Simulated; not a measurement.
# Simulated emission lines of 1T-TiTe₂ bilayer

1T-TiTe₂ bilayer, with a = 3.571 Å in the plane. An LDA calculation by the program (a plane-wave cutoff of 420 eV and 12 × 12 × 1 k-points). Each emission line was made from the density of states around the emitting atom, broadened by 0.8 eV (Gaussian, full width) and by the core hole's lifetime, without transition matrix elements; energies count from the Fermi level, not from the core level.

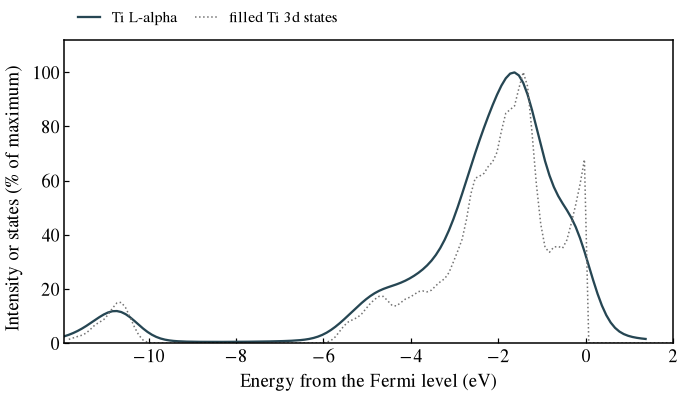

The maximum: Ti L-alpha at −1.6 eV. Each line shows only some of the states around its own atom: Ti L-alpha the d states of Ti.

By the usual oxidation states every shell is full or empty here, so LDA may have closed a gap that the real material has. The run has no spin–orbit coupling, which matters for Te.

Run time: 12 s on 4 threads of Arm Neoverse V1, shared host (SCF, states at listed k-points, fields at the nuclei and DOS, LDA, TiTe2, 6 atoms, k-mesh 12×12×1, cutoff 420 eV).
